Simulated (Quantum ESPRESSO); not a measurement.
# Atoms in CaMg₂Bi₂

CaMg₂Bi₂ (space group P3̄m1, No. 164); a = 4.747 Å and c = 7.622 Å. This is the relaxed structure, by vdW-DF in Quantum ESPRESSO.

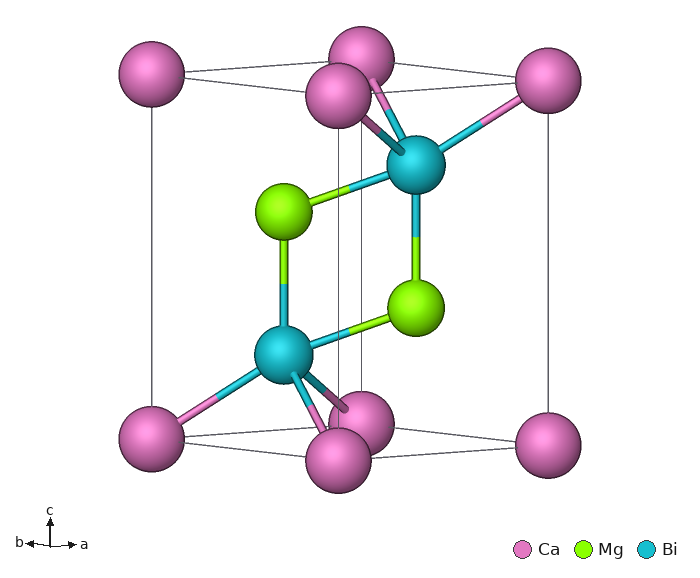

The frame is the conventional cell.

Each Ca has six Bi neighbours, 3.28 Å away, at the corners of an octahedron. Around each Mg lie four Bi, at the corners of a tetrahedron, 2.93–2.99 Å away. Around each Bi lie four Mg and three Ca, four at 2.93–2.99 Å and three at 3.28 Å.

The conventional cell holds 1 formula unit in 148.7 Å³, which makes a density of 5.66 g/cm³.

Run time: 3.7 min on 4 MPI ranks of AMD EPYC 9R45 (Zen 5), shared host (Quantum ESPRESSO's pw.x, cell relaxation, vdW-DF-cx, CaMg2Bi2, 5 atoms, k-mesh 6×6×4, cutoff 1142.9 eV).

[This study's Quantum ESPRESSO runs used version 7.5.]
